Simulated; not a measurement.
**Single-point calculation, with input and output: TiO2**

System: TiO2 (6 atoms in the cell).
Method: DFT PBE, scalar-relativistic, plane waves, PAW, PAW set soft_1, no spin polarisation.

The structure derives from an entry of the Crystallography Open Database. Figures and captions count atoms from 1; the log counts them from 0 in places.

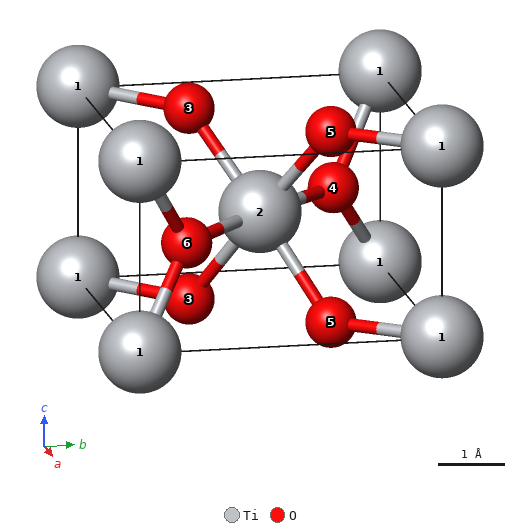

Figure 1. The input geometry (ball-and-stick view of the cell of the calculation, seen slightly off an axis; atoms are numbered from 1 in the order of the input).

Input
```yaml
crystal:
  lattice:
    - [4.7209445933, 0.0, 0.0]
    - [0.0, 4.7209445933, 0.0]
    - [0.0, 0.0, 3.0133602124]
  atoms:
    - { symbol: Ti, position: [0.0, 0.0, 0.0078488792] }
    - { symbol: Ti, position: [0.5, 0.5, 0.5078488792] }
    - { symbol: O, position: [0.3050970583, 0.3050970583, -0.0117414307] }
    - { symbol: O, position: [0.1949029417, 0.8050970583, 0.4882585693] }
    - { symbol: O, position: [0.6949029417, 0.6949029417, -0.0117414307] }
    - { symbol: O, position: [0.8050970583, 0.1949029417, 0.4882585693] }
basis:
  ecutwfc: 520.0
kpoints:
  mp_grid: { grid: [6, 6, 10] }
hamiltonian:
  xc: pbe
  pseudopotentials: { kind: paw, paw: { folder: soft_1 } }
scf:
  occupations: { method: gaussian, width: 0.05 }
output:
  forces: true
  stress: true
  eigenvalues: true
  write_density: true
  write_potential: true
  elf: true
  volumetric_format: npy
```

Command:
```bash
dft run input.yaml --threads 4 --pin off --max-ram 8192MiB --backend cpu --events-out ev --progress --plain --runs-dir out
```

Log
```
Engine: dft, aarch64-unknown-linux-gnu
Pseudopotentials: kind: paw
Pseudopotential: Ti, paw, valence charge 12, recommended cutoff 420 eV (normal), [file]
Pseudopotential: O, paw, valence charge 6, recommended cutoff 420 eV (normal), [file]
Functional definition: PBE
  parameter kappa = 0.804
  parameter beta = 0.06672455060314922
  exchange = pbe_x(kappa = kappa, mu = beta*pi^2/3)
  correlation = pbe_c(beta = beta)
Crystal: 6 atoms, lattice volume = 67.160 Å³
Basis set: ecut = 520 eV, 1835 PW (Γ), exchange–correlation on 72×72×48 points (8 copies of the dense FFT grid, shifted against one another)
Bands: 30, of which v1, the nominal top of the filled ones, is band 24 counted from 1 (23 counted from 0)
Symmetry: 8 space group operations
Space group: P42nm (ITA 102), of the structure as read, at distance tolerance 4.1e-5 Å
k-points: 60 of 360 (time reversal used)
Non-local potential: Ti, projectors of the file, l = 0: 3, l = 1: 2, l = 2: 3, l = 3: 1
Non-local potential: O, projectors of the file, l = 0: 2, l = 1: 2, l = 2: 1
PAW form: soft (Blöchl's): semilocal exchange-correlation on the pseudo side does not see the compensation charge
PAW one-centre angular grid: Ti, 590 points (default); XC on 64 Gauss nodes
PAW one-centre angular grid: O, 110 points (default); XC on 64 Gauss nodes
Initial density: superposition of atomic densities (chi_scale 0.1, normalization cell, long waves kept (reshape's long-wave potential 0.00 eV rms))
Initial wavefunctions: pseudopotential atomic-orbital guess
Functional: x = pbe(κ = 0.804, μ = 0.2195149727645171), c = pbe(β = 0.06672455060314922)
SCF iter   1: F=—  HF=-7277.282469 eV  |F-HF|=—  |Δ(HF+E_count)|=         —  Δρ=5.54e-2  dr2=2.01e0  ethr=3.10e-3  ⟨swp⟩=4.5  Hψ=6029  notcnv=0
preconditioner: auto → Resta (q_TF=auto, 2.580 Å⁻¹)  ε∞=8.7  [insulator: Δε(μ)=1.972 eV  Ē_g=9.211 eV  σ=0.050 eV  W_gap=1.00  n_scr=18 (ndim 8)  ℏωp=25.6 eV  f_vac=0.000  D(μ)=0.00/eV (n_scr^D=0)  ε∞_Penn≈8.7]
SCF iter   2: F=—  HF=-7277.212582 eV  |F-HF|=—  |Δ(HF+E_count)|=   6.99e-2  Δρ=3.12e-2  dr2=6.10e-1  ethr=3.10e-3  ⟨swp⟩=2.0  Hψ=2548  notcnv=0  defer=92
SCF iter   3: F=—  HF=-7277.226612 eV  |F-HF|=—  |Δ(HF+E_count)|=   1.40e-2  Δρ=6.71e-3  dr2=3.64e-2  ethr=1.27e-3  ⟨swp⟩=2.9  Hψ=2904  notcnv=0  defer=92
SCF iter   4: F=—  HF=-7277.236386 eV  |F-HF|=—  |Δ(HF+E_count)|=   9.77e-3  Δρ=1.91e-3  dr2=3.17e-3  ethr=7.58e-5  ⟨swp⟩=2.0  Hψ=2764  notcnv=0  defer=92
SCF iter   5: F=—  HF=-7277.238458 eV  |F-HF|=—  |Δ(HF+E_count)|=   2.07e-3  Δρ=4.30e-4  dr2=1.44e-4  ethr=6.61e-6  ⟨swp⟩=2.0  Hψ=2440  notcnv=0  defer=92
SCF iter   6: F=—  HF=-7277.238588 eV  |F-HF|=—  |Δ(HF+E_count)|=   1.30e-4  Δρ=1.28e-4  dr2=1.30e-5  ethr=3.00e-7  ⟨swp⟩=2.1  Hψ=2652  notcnv=0  defer=92
SCF iter   7: F=—  HF=-7277.238463 eV  |F-HF|=—  |Δ(HF+E_count)|=   1.25e-4  Δρ=3.51e-5  dr2=8.68e-7  ethr=2.71e-8  ⟨swp⟩=2.0  Hψ=2590  notcnv=0  defer=92
SCF iter   8: F=-7277.238464 eV  HF=-7277.238464 eV  |F-HF|=3.03e-8  |Δ(HF+E_count)|=   9.00e-7  Δρ=7.22e-6  dr2=2.69e-8  ethr=2.08e-10  ⟨swp⟩=12.8  Hψ=12516  notcnv=0
SCF 1 converged in 8 iterations: F = -7277.238464 eV  dr2 = 2.69e-8
  Residual-converged pass: ⟨swp⟩=1.0  Hψ=2040  notcnv=0  max |occ|·‖R‖ = 7.1e-9 eV (tolerance 1.0e-8 eV)  dr2=2.69e-8  dr2_onsite=5.74e-10  max |Δocc| = 2.2e-153
  greatest PAW one-centre occupation: 0.999 electrons in one spin orbital (limit 2), on the Ti atom at site 1 (counted from 0), in its partial waves of l = 0
```

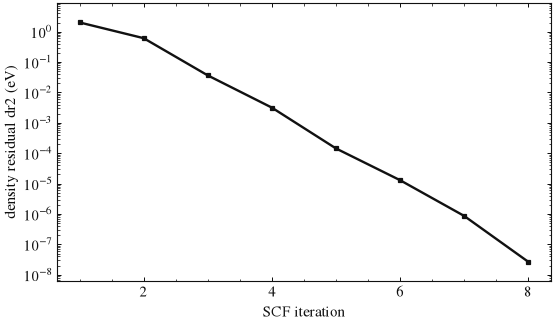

Figure 2. Convergence of the self-consistent field: density residual dr2 against the SCF iteration. The residual falls at every step.

```
SCF converged after 8 iterations
Free energy (F): -7277.238464 eV
Harris-Foulkes:  -7277.238464 eV  (|F-HF|=3.03e-8)
Internal energy: -7277.238464 eV  (E = F + TS)
E sigma→0 (E₀):  -7277.238464 eV
Fermi energy:    8.893312 eV
--- Per-component energies (eV) ---
  E_band       = -442.478210
  E_kinetic    = 1222.530262
  E_local      = -3320.222309  (includes V_loc(G=0)·N_el)
  E_nonlocal   = 321.849389
  E_hartree    = 1249.433626
  E_xc         = -518.218105
  E_vxc        = -655.603876  (∫ρ·V_xc dr)
  E_paw        = -2728.118006  (= ΣΔE_a)
  E_vpaw       = -509.897096  (= ΣTr[D̂ρ^β])
  E_aug_tail   = 0.000739  (compensation charges beyond the density's cutoff)
  E_ewald      = -3504.494061
  E_smearing   = -0.000000  (= −TS)
  E_closure    = -0.000000  (closes the sum)
  Σ components = -7277.238464   (vs F -7277.238464, Δ=0.00e0)
--- Forces (eV/Å), atoms counted from 1 ---
  atom   1  Ti    -0.00000000    -0.00000000     0.17451213
  atom   2  Ti    -0.00000000    -0.00000000     0.17451213
  atom   3  O      0.15549775     0.15549775    -0.08725373
  atom   4  O     -0.15549775     0.15549775    -0.08725373
  atom   5  O     -0.15549775    -0.15549775    -0.08725373
  atom   6  O      0.15549775    -0.15549775    -0.08725373
  max |Σ_I F_I| component: 9.32e-6 eV/Å
--- Stress (GPa, compression-positive) ---
       -8.877660       0.000000      -0.000000
        0.000000      -8.877660       0.000000
       -0.000000       0.000000     -11.539710
  P = ⅓ Tr σ = -9.7650 GPa (-97.650 kbar)
--- Band table (eV; the first three rows and the last of 60) ---
  k-point 0: bands = ["-49.0590", "-49.0479", "-25.3206", "-25.3206", "-25.1976", "-25.1976", "-25.1688", "-25.1439", "-9.8535", "-8.7999", "-8.2299", "-8.2299", "2.5647", "3.0472", "3.5538", "4.4544", "4.4544", "5.5772", "5.5772", "6.1286", "7.2656", "7.5372", "7.5372", "7.9765", "9.8117", "10.0340", "10.2654", "10.3681", "10.3681", "11.8770"]
  k-point 1: bands = ["-49.0558", "-49.0452", "-25.3120", "-25.3120", "-25.2030", "-25.1960", "-25.1960", "-25.1797", "-9.7634", "-8.7513", "-8.2685", "-8.2685", "2.6999", "3.1468", "3.6616", "4.3344", "4.3344", "5.7773", "5.7773", "5.8413", "6.8825", "7.3550", "7.3550", "7.9426", "10.0223", "10.1188", "10.2006", "10.4799", "10.4799", "12.0253"]
  k-point 2: bands = ["-49.0472", "-49.0382", "-25.2915", "-25.2887", "-25.2887", "-25.2725", "-25.1923", "-25.1923", "-9.5166", "-8.6321", "-8.3694", "-8.3694", "3.0698", "3.4091", "3.9793", "4.1899", "4.1899", "5.1985", "6.0727", "6.1311", "6.1311", "6.8888", "6.8888", "7.7781", "10.0909", "10.2827", "10.4290", "10.7521", "10.7521", "11.8905"]
  k-point 59: bands = ["-49.0223", "-49.0219", "-25.5150", "-25.5098", "-25.2110", "-25.2110", "-25.2012", "-25.2012", "-8.7075", "-8.7075", "-8.5112", "-8.4696", "3.6153", "3.6742", "3.6742", "3.7223", "4.5549", "4.8276", "5.3317", "5.3317", "6.7392", "6.9714", "7.3276", "7.3276", "10.2287", "10.5946", "10.9670", "10.9761", "10.9761", "10.9999"]
```

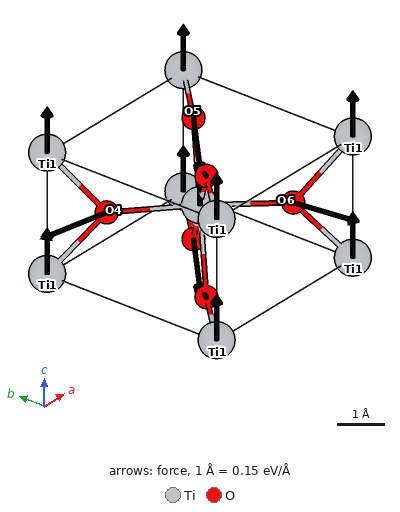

Figure 3. Forces on the atoms as black arrows (ball-and-stick view of the cell of the calculation, seen at an oblique angle; atoms are numbered from 1 in the order of the input). The largest act on all 4 O atoms (0.24 eV/Å); Ti1, Ti2 (0.17 eV/Å). The geometry is not a stationary point of this energy.

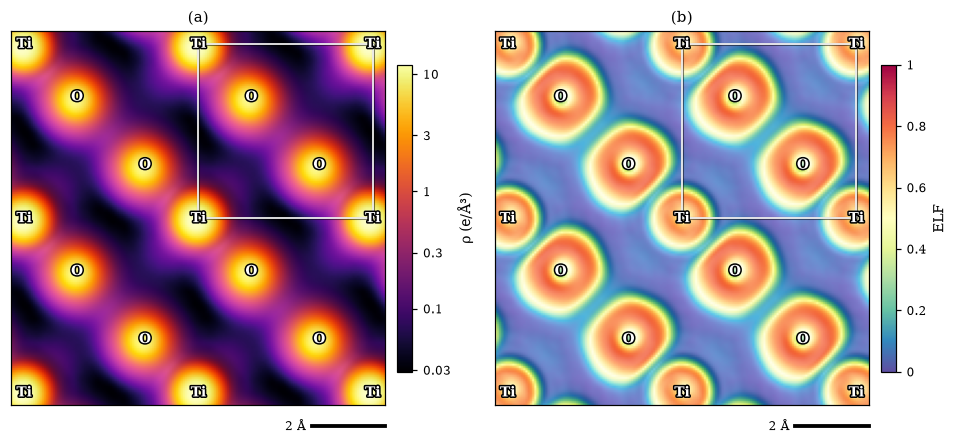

Figure 4. (a) valence electron density; (b) electron localisation function on the (001) plane of the conventional cell. Ti–O (2.04 Å): ρ is about 0.58 e/Å³ halfway; the ELF is about 0.20 at the midpoint. Away from the nuclei the density in this plane falls to 0.03 e/Å³ at its lowest. The strong features right at Ti lie inside the PAW spheres (semicore, d or f shells) and say nothing about bonding. The fields are those of the smooth PAW valence density.

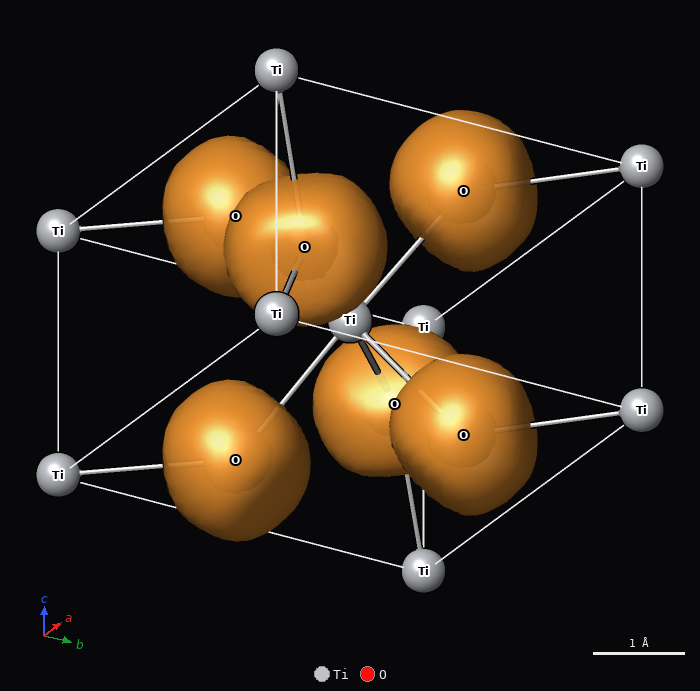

Figure 5. Isosurface of the electron localisation function at 0.7 (orange), seen at an oblique angle. Core shells and regions of very low density are left out. Sticks mark near contacts. The outline is the cell set on symmetry axes. Along the contacts the grid gives the following. Ti–O (1.95 Å): the ELF is about 0.20 at the midpoint. Ti–O (2.04 Å): the ELF is about 0.20 at the midpoint.

Key numbers

```json
{"quantity": "outcome", "value": "converged"}
{"quantity": "space group (tolerance 0.01 Å)", "value": "P4₂nm (102)"}
{"quantity": "electrons treated", "value": "48"}
{"quantity": "free energy", "value": "−7277.2385 eV"}
{"quantity": "Fermi energy", "value": "8.893 eV"}
{"quantity": "gap on the k-point mesh", "value": "1.84 eV"}
{"quantity": "pressure", "value": "−9.77 GPa"}
{"quantity": "largest force (length of the vector)", "value": "0.237 eV/Å"}
{"quantity": "hardware", "value": "4 threads of Arm Neoverse V2, 24 GiB of memory available, shared host"}
{"quantity": "wall time", "value": "5.1 s (CPU time 20 s)"}
{"quantity": "peak memory", "value": "0.43 GiB"}
```

The cell is under a tension of 9.8 GPa at this level, so it is not at its equilibrium volume.
